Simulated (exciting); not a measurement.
Consider AgI, space group Fm-3m.

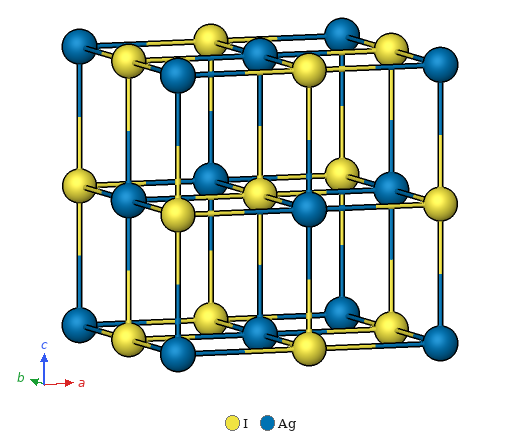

The structure (iodine yellow, silver blue). Some periodic images of atoms are drawn too.

```xyz
2
Lattice="0.0000 3.0335 3.0335 3.0335 0.0000 3.0335 3.0335 3.0335 0.0000" Properties=species:S:1:pos:R:3 pbc="T T T"
I     3.0335    3.0335    3.0335
Ag    0.0000    0.0000    0.0000
```

Absorber: atom 1, with 6 Ag at 3.03 Å (octahedral, site symmetry m-3m). Method: exciting, all-electron LAPW+lo, LDA, exchange and screened direct term (singlet BSE), 4×4×4 shifted k points, 21 conduction bands, |G+q| up to 3 bohr⁻¹ (2 in the exchange term), full RPA screening with nempty = 45, Lorentzian half width 1.54 eV.

Predict the I L₃ near-edge structure at this level.

Bound core exciton? Undecided on this mesh: the first bright state (over 5 % of the brightest) lies at 0.10 eV from the Kohn–Sham onset and at -0.30 eV from the lowest bare transition of its own mesh. Maxima (height): 5.4 eV (0.71) and 12.0 eV (1.00).

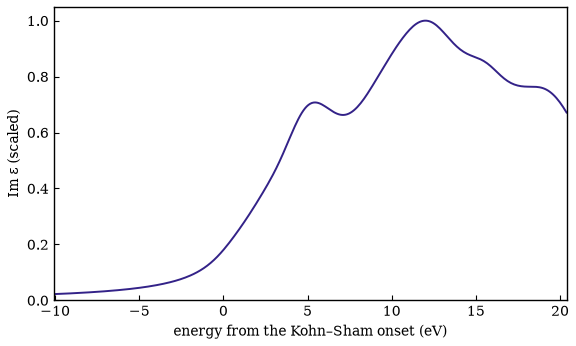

Energy from the Kohn–Sham onset, core level to the lowest empty state found on the meshes used; Im ε in relative units.

A mesh of 64 points doesn't converge binding energies, and fine structure above the first lines is partly noise of the mesh. Exchange and the short-range direct term aren't converged in the kernel cutoff. The zero comes from the unshifted 4×4×4 ground-state mesh; it is exact only where the band minimum lies on that mesh. The conduction states carry no spin here, so the exchange coupling to the spinor core hole is only partly held. This core level is treated alone, with no coupling to its spin–orbit partner. The structure is a published determination, not relaxed.

Measured cost of this study's runs, whether or not they are used above (exciting, LDA, LAPW, AgI, 2 atoms, k-mesh 4×4×4), all on 2 MPI ranks of Intel Xeon at 2.50GHz (Skylake/Cascade Lake), shared host:

| run | empty bands | runs | wall time |
| --- | --- | --- | --- |
| SCF | – | 2 | 68 to 72 s each |
| core-level BSE | 21 | 1 | 46 min |

Each time is that of one step. Some steps read the files of earlier runs, which need not all be listed here.

[Banner, clock and machine lines of the logs are left out without a mark of their own.]

[Logs are printed without paths, hosts, clocks, repeated set-up lines and the standing remarks that a program may print on its own settings, such as how far it seeks lower states.]

[Hosts, paths, dates, database ids (printed as entryN), source tags and the programs' standing remarks are cut or masked in the printed files.]
